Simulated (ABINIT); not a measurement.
**Dielectric calculation, with input and output: BaC2 (part 1 of 3)**

- system: BaC2 (I4/mmm, 3 atoms in the cell)
- method: Kohn-Sham DFT of a periodic cell, PBEsol, JTH PAW PBE v2.0, no spin polarisation (ABINIT 10.8.3)

The structure derives from a Materials Project entry.

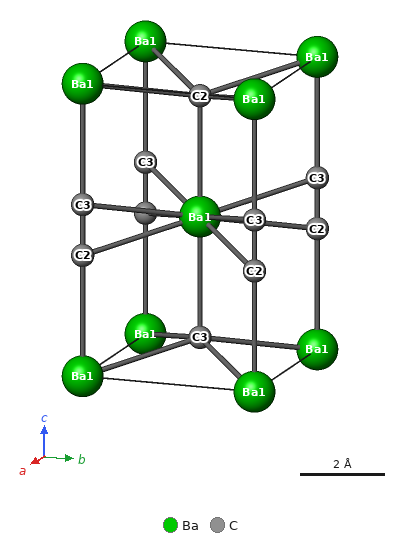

The input geometry (ball-and-stick view of the cell 2 times as large as that of the calculation, set on its symmetry axes, seen slightly off an axis; atoms are numbered from 1 in the order of the input). An atom can appear more than once, as a periodic image.

**Input file**
```
ndtset 3

pp_dirpath "./"
pseudos "Ba.GGA_PBE-JTH.xml, C.GGA_PBE-JTH.xml"

acell 4.7875410141 4.7875410141 4.7875410141 Angstrom
rprim
    -0.4602615400     0.4602615400     0.7591565251
     0.4602615400    -0.4602615400     0.7591565251
     0.4602615400     0.4602615400    -0.7591565251
ntypat 2
znucl 56 6
natom 3
typat 1 2 2
xred
            0.0            0.0            0.0
   0.4129920000   0.4129920000            0.0
   0.5870080000   0.5870080000            0.0

ecut 14.0
pawecutdg 28.0
pawxcdev 0
pawovlp -1

ngkpt 8 8 8
nshiftk 1
shiftk 0.0 0.0 0.0

ixc -116133

nband 9
occopt 1

nstep 80
diemac 6.0

prteig 0
prtebands 0
prtwf 0
prtden 0
prtpot 0

kptopt1 1
tolvrs1 1.0e-11
prtwf1 1
tolwfr1 1.0e-15

iscf2 -3
rfelfd2 2
rfdir2 1 1 1
getwfk2 1
kptopt2 2
nqpt2 1
qpt2 0.0 0.0 0.0
tolwfr2 1.0e-18
prtwf2 1

rfelfd3 3
rfdir3 1 1 1
getwfk3 1
getddk3 2
kptopt3 2
nqpt3 1
qpt3 0.0 0.0 0.0
tolvrs3 1.0e-8
```

**File mrgddb.in**
```
merged_DDB
BaC2
2
runo_DS1_DDB
runo_DS3_DDB
```

**File anaddb.abi**
```
ddb_filepath "merged_DDB"
output_file "anaddb.abo"
outdata_prefix "ana"
asr 2
chneut 1
dipdip 1
dieflag 2
enunit 0
```

Machine: 1 thread of Arm Neoverse V1, 24 GiB of memory available, shared host.

Launched with:
```bash
abinit run.abi > log 2>&1
mrgddb < mrgddb.in > mrgddb.log 2>&1
anaddb anaddb.abi > anaddb.log 2>&1
```

**Log**
```
.Version 10.8.3 of ABINIT
 DATASET    1 : space group I4/m m m (#139); Bravais tI (body-center tetrag.)
================================================================================
 Values of the parameters that define the memory need for DATASET  1.
     intxc =       0    ionmov =       0      iscf =      17    lmnmax =      18
     lnmax =       6     mgfft =      32  mpssoang =       3    mqgrid =    3001
     natom =       3  nloc_mem =       2    nspden =       1   nspinor =       1
    nsppol =       1      nsym =      16    n1xccc =       1    ntypat =       2
    occopt =       1   xclevel =       2
       mpw =        1208          nfft =       32768          nkpt =          59
 PAW method is used; the additional fine FFT grid is defined by:
   mgfftf=        45    nfftf =     91125
================================================================================
================================================================================

 DATASET    2 : space group I4/m m m (#139); Bravais tI (body-center tetrag.)
================================================================================
 Values of the parameters that define the memory need for DATASET  2 (RF).
     intxc =       0      iscf =      -3    lmnmax =      18     lnmax =       6
     mgfft =      32  mpssoang =       3    mqgrid =    3001     natom =       3
  nloc_mem =       2    nspden =       1   nspinor =       1    nsppol =       1
      nsym =      16    n1xccc =       1    ntypat =       2    occopt =       1
   xclevel =       2
      nfft =       32768          nkpt =         260
================================================================================
================================================================================

 DATASET    3 : space group I4/m m m (#139); Bravais tI (body-center tetrag.)
================================================================================
 Values of the parameters that define the memory need for DATASET  3 (RF).
     intxc =       0      iscf =       7    lmnmax =      18     lnmax =       6
     mgfft =      32  mpssoang =       3    mqgrid =    3001     natom =       3
  nloc_mem =       2    nspden =       1   nspinor =       1    nsppol =       1
      nsym =      16    n1xccc =       1    ntypat =       2    occopt =       1
   xclevel =       2
      nfft =       32768          nkpt =         260
================================================================================
================================================================================

--------------------------------------------------------------------------------
------------- Echo of variables that govern the present computation ------------
--------------------------------------------------------------------------------
 -outvars: echo values of preprocessed input variables --------
            acell      9.0471413332E+00  9.0471413332E+00  9.0471413332E+00 Bohr
              amu      1.37327000E+02  1.20110000E+01
           diemac      6.00000000E+00
             ecut      1.40000000E+01 Hartree
           getddk1          0
           getddk2          0
           getddk3          2
           getwfk1          0
           getwfk2          1
           getwfk3          1
             iscf1         17
             iscf2         -3
             iscf3          7
                       outvar_i_n : Printing only first  50 k-points.
              ixc     -116133
           jdtset        1    2    3
                       outvar_i_n : Printing only first  50 k-points.
           kptopt1          1
           kptopt2          2
           kptopt3          2
         kptrlatt        8    0    0      0    8    0      0    0    8
          kptrlen      6.66248192E+01
            natom           3
            nband1          9
            nband2          9
            nband3          9
           ndtset           3
            ngfft          32      32      32
          ngfftdg          45      45      45
             nkpt1         59
             nkpt2        260
             nkpt3        260
             nqpt1          0
             nqpt2          1
             nqpt3          1
            nstep          80
             nsym          16
           ntypat           2
        optdriver1          0
        optdriver2          1
        optdriver3          1
        pawecutdg      2.80000000E+01 Hartree
          pawovlp     -1.0000000000E+00
         pawxcdev           0
           prtden           0
        prtebands           0
           prteig           0
            prtwf1          1
            prtwf2          1
            prtwf3          0
           rfelfd1          0
           rfelfd2          2
           rfelfd3          3
            rprim     -4.6026154000E-01  4.6026154000E-01  7.5915652510E-01
                       4.6026154000E-01 -4.6026154000E-01  7.5915652510E-01
                       4.6026154000E-01  4.6026154000E-01 -7.5915652510E-01
          spgroup         139
           tolvrs1     1.00000000E-11
           tolvrs2     0.00000000E+00
           tolvrs3     1.00000000E-08
           tolwfr1     1.00000000E-15
           tolwfr2     1.00000000E-18
           tolwfr3     0.00000000E+00
            typat      1  2  2
           useylm           1
                       outvars : Printing only first  50 k-points.
           xangst      0.0000000000E+00  0.0000000000E+00  0.0000000000E+00
                      -1.7557543448E-17  4.0278275488E-17  3.0020330661E+00
                      -3.0261877534E-16  3.3491298799E-16  4.2669529339E+00
            xcart      0.0000000000E+00  0.0000000000E+00  0.0000000000E+00
                      -3.3178948561E-17  7.6114909496E-17  5.6730203159E+00
                      -5.7186660594E-16  6.3289382331E-16  8.0633724373E+00
             xred      0.0000000000E+00  0.0000000000E+00  0.0000000000E+00
                       4.1299200000E-01  4.1299200000E-01  5.1555515105E-18
                       5.8700800000E-01  5.8700800000E-01  7.3278658692E-18
            znucl       56.00000    6.00000

================================================================================

 chkinp: Checking input parameters for consistency, jdtset=   1.

 chkinp: Checking input parameters for consistency, jdtset=   2.

 chkinp: Checking input parameters for consistency, jdtset=   3.

================================================================================
== DATASET  1 ==================================================================

--- !DatasetInfo
iteration_state: {dtset: 1, }
dimensions: {natom: 3, nkpt: 59, mband: 9, nsppol: 1, nspinor: 1, nspden: 1, mpw: 1208, }
cutoff_energies: {ecut:  14.0, pawecutdg:  28.0, }
electrons: {nelect:   1.80000000E+01, charge:   0.00000000E+00, occopt:   1.00000000E+00, tsmear:   1.00000000E-02, }
meta: {optdriver: 0, ionmov: 0, optcell: 0, iscf: 17, paral_kgb: 0, }
...

 Real(R)+Recip(G) space primitive vectors, cartesian coordinates (Bohr,Bohr^-1):
 R(1)= -4.1640512  4.1640512  6.8681964  G(1)=  0.0000000  0.1200754  0.0727993
 R(2)=  4.1640512 -4.1640512  6.8681964  G(2)=  0.1200754  0.0000000  0.0727993
 R(3)=  4.1640512  4.1640512 -6.8681964  G(3)=  0.1200754  0.1200754  0.0000000
 Unit cell volume ucvol=  4.7635949E+02 bohr^3
 Angles (23,13,12)=  1.25192029E+02  1.25192029E+02  8.12202093E+01 degrees

 Coarse grid specifications (used for wave-functions):

 getcut: wavevector=  0.0000  0.0000  0.0000  ngfft=  32  32  32
         ecut(hartree)=     14.000   => boxcut(ratio)=   2.10077

 Fine grid specifications (used for densities):

 getcut: wavevector=  0.0000  0.0000  0.0000  ngfft=  45  45  45
         ecut(hartree)=     28.000   => boxcut(ratio)=   2.04261

--- Pseudopotential description ------------------------------------------------
- pspini: atom type   1  psp file is ./Ba.GGA_PBE-JTH.xml
 Pseudopotential format is: paw10
 basis_size (lnmax)=  6 (lmn_size= 18), orbitals=   0   0   1   1   2   2
 Spheres core radius: rc_sph= 2.31518568
 Shapefunction is SIN type: shapef(r)=[sin(pi*r/rshp)/(pi*r/rshp)]**2
 Radius for shape functions =  1.90897922
 Compensation charge density is not taken into account in XC energy/potential

- pspini: atom type   2  psp file is ./C.GGA_PBE-JTH.xml
 Pseudopotential format is: paw10
 basis_size (lnmax)=  4 (lmn_size=  8), orbitals=   0   0   1   1
 Spheres core radius: rc_sph= 1.50736703
 Shapefunction is SIN type: shapef(r)=[sin(pi*r/rshp)/(pi*r/rshp)]**2
 Radius for shape functions =  1.30052589
 Compensation charge density is not taken into account in XC energy/potential

   1.26782870E+03                                ecore*ucvol(ha*bohr**3)
--------------------------------------------------------------------------------

================================================================================

--- !BeginCycle
iteration_state: {dtset: 1, }
solver: {iscf: 17, nstep: 80, nline: 4, wfoptalg: 10, }
tolerances: {tolwfr: 1.00E-15, tolvrs: 1.00E-11, }
...

     iter   Etot(hartree)      deltaE(h)  residm     nres2
 ETOT  1  -37.354230444119    -3.735E+01 4.850E-02 1.630E+01
 ETOT  2  -37.274597406017     7.963E-02 6.542E-05 1.535E+00
 ETOT  3  -37.272857178266     1.740E-03 7.796E-05 1.776E-01
 ETOT  4  -37.273182391286    -3.252E-04 1.378E-05 6.407E-03
 ETOT  5  -37.273274865905    -9.247E-05 2.760E-07 1.103E-03
 ETOT  6  -37.273303734122    -2.887E-05 5.259E-08 7.299E-05
 ETOT  7  -37.273305718655    -1.985E-06 6.735E-09 4.403E-06
 ETOT  8  -37.273305871421    -1.528E-07 5.102E-10 5.987E-07
 ETOT  9  -37.273305888575    -1.715E-08 1.855E-10 5.720E-08
 ETOT 10  -37.273305888370     2.041E-10 2.309E-11 1.000E-09
 ETOT 11  -37.273305888403    -3.257E-11 1.521E-13 3.115E-10
 ETOT 12  -37.273305888406    -3.013E-12 1.197E-13 3.821E-11
 ETOT 13  -37.273305888406     8.527E-14 3.066E-15 2.625E-12
 ETOT 14  -37.273305888406    -4.547E-13 1.149E-15 1.155E-13
 ETOT 15  -37.273305888406     7.105E-13 9.965E-16 2.915E-14

 At SCF step   15  max residual=  9.96E-16 < tolwfr=  1.00E-15 AND nres2   =  2.91E-14 < tolvrs=  1.00E-11 =>converged.

 Cartesian components of stress tensor (hartree/bohr^3)
  sigma(1 1)=  7.84647496E-05  sigma(3 2)=  0.00000000E+00
  sigma(2 2)=  7.84647496E-05  sigma(3 1)=  0.00000000E+00
  sigma(3 3)=  8.13588621E-05  sigma(2 1)=  0.00000000E+00

--- !ResultsGS
iteration_state: {dtset: 1, }
comment   : Summary of ground state results
lattice_vectors:
- [ -4.1640512,   4.1640512,   6.8681964, ]
- [  4.1640512,  -4.1640512,   6.8681964, ]
- [  4.1640512,   4.1640512,  -6.8681964, ]
lattice_lengths: [   9.04714,    9.04714,    9.04714, ]
lattice_angles: [125.192, 125.192,  81.220, ] # degrees, (23, 13, 12)
lattice_volume:   4.7635949E+02
convergence: {deltae:  7.105E-13, res2:  2.915E-14, residm:  9.965E-16, diffor: null, }
etotal    :  -3.72733059E+01
entropy   :   0.00000000E+00
fermie    :   2.17104043E-02
cartesian_stress_tensor: # hartree/bohr^3
- [  7.84647496E-05,   0.00000000E+00,   0.00000000E+00, ]
- [  0.00000000E+00,   7.84647496E-05,   0.00000000E+00, ]
- [  0.00000000E+00,   0.00000000E+00,   8.13588621E-05, ]
pressure_GPa:  -2.3369E+00
xred      :
- [  0.0000E+00,   0.0000E+00,   0.0000E+00, Ba]
- [  4.1299E-01,   4.1299E-01,   5.1556E-18,  C]
- [  5.8701E-01,   5.8701E-01,   7.3279E-18,  C]
cartesian_forces: # hartree/bohr
- [ -0.00000000E+00,   7.22801448E-20,   7.22801448E-20, ]
- [ -1.46269360E-19,  -7.39892155E-20,  -1.12827443E-03, ]
- [  1.46269360E-19,   1.70907069E-21,   1.12827443E-03, ]
force_length_stats: {min:   1.02219561E-19, max:   1.12827443E-03, mean:   7.52182951E-04, }
...

 Integrated electronic density in atomic spheres:
 ------------------------------------------------
 Atom  Sphere_radius  Integrated_density
    1        2.31519          6.47632104
    2        1.50737          2.55326814
    3        1.50737          2.55326814

================================================================================

 ----iterations are completed or convergence reached----

 Mean square residual over all n,k,spin=   55.750E-17; max=  99.645E-17
 reduced coordinates (array xred) for    3 atoms
       0.000000000000      0.000000000000      0.000000000000
       0.412992000000      0.412992000000      0.000000000000
       0.587008000000      0.587008000000      0.000000000000
 rms dE/dt=  6.3272E-03; max dE/dt=  7.7492E-03; dE/dt below (all hartree)
    1       0.000000000000      0.000000000000      0.000000000000
    2       0.007749210324      0.007749210324     -0.007749210324
    3      -0.007749210324     -0.007749210324      0.007749210324

 cartesian coordinates (angstrom) at end:
    1      0.00000000000000     0.00000000000000     0.00000000000000
    2     -0.00000000000000     0.00000000000000     3.00203306614329
    3     -0.00000000000000     0.00000000000000     4.26695293393248

 cartesian forces (hartree/bohr) at end:
    1     -0.00000000000000     0.00000000000000     0.00000000000000
    2     -0.00000000000000    -0.00000000000000    -0.00112827442599
    3      0.00000000000000     0.00000000000000     0.00112827442599
 frms,max,avg= 5.3187367E-04 1.1282744E-03   0.000E+00  0.000E+00  0.000E+00 h/b

 cartesian forces (eV/Angstrom) at end:
    1     -0.00000000000000     0.00000000000000     0.00000000000000
    2     -0.00000000000000    -0.00000000000000    -0.05801820370424
    3      0.00000000000000     0.00000000000000     0.05801820370424
 frms,max,avg= 2.7350044E-02 5.8018204E-02   0.000E+00  0.000E+00  0.000E+00 e/A
 length scales=  9.047141333200  9.047141333200  9.047141333200 bohr
              =  4.787541014100  4.787541014100  4.787541014100 angstroms
 Fermi (or HOMO) energy (hartree) =   0.02171   Average Vxc (hartree)=  -0.32681
 Eigenvalues (hartree) for nkpt=  59  k points:
 kpt#   1, nband=  9, wtk=  0.00195, kpt=  0.0000  0.0000  0.0000 (reduced coord)
  -0.93478   -0.42167   -0.38639   -0.38639   -0.38317   -0.06975   -0.04016   -0.00920
  -0.00920
 prteigrs : prtvol=0 or 1, do not print more k-points.

--- !EnergyTerms
iteration_state     : {dtset: 1, }
comment             : Components of total free energy in Hartree
kinetic             :  1.54272054522138E+01
hartree             :  6.46504291255425E+00
xc                  : -1.36480776736847E+01
Ewald energy        : -2.98593117902502E+01
psp_core            :  2.66149565217970E+00
local_psp           : -2.06841819852318E+01
PAW spherical_terms :  2.36452148483450E+00
total_energy        : -3.72733059473845E+01
total_energy_eV     : -1.01425832479890E+03
...

--- !EnergyTermsDC
iteration_state     : {dtset: 1, }
comment             : '"Double-counting" decomposition of free energy'
band_energy         : -5.33631141726022E+00
Ewald energy        : -2.98593117902502E+01
psp_core            :  2.66149565217970E+00
xc_dc               : -7.62811398062068E+00
PAW spherical_terms :  2.88893564754569E+00
total_energy_dc     : -3.72733058884057E+01
total_energy_dc_eV  : -1.01425832319401E+03
...

--- !EnergyTermsWithPAWCore
iteration_state     : {dtset: 1, }
comment             : 'Components of total free energy, including PAW core contributions'
Total energy        : -8.20832684885181E+03
Total energy DC     : -8.20832684879283E+03
Total energy (eV)   : -2.23359952317363E+05
Total energy DC (eV): -2.23359952315758E+05
...

 Cartesian components of stress tensor (hartree/bohr^3)
  sigma(1 1)=  7.84647496E-05  sigma(3 2)=  0.00000000E+00
  sigma(2 2)=  7.84647496E-05  sigma(3 1)=  0.00000000E+00
  sigma(3 3)=  8.13588621E-05  sigma(2 1)=  0.00000000E+00

-Cartesian components of stress tensor (GPa)         [Pressure= -2.3369E+00 GPa]
- sigma(1 1)=  2.30851264E+00  sigma(3 2)=  0.00000000E+00
- sigma(2 2)=  2.30851264E+00  sigma(3 1)=  0.00000000E+00
- sigma(3 3)=  2.39366036E+00  sigma(2 1)=  0.00000000E+00

================================================================================
== DATASET  2 ==================================================================
```
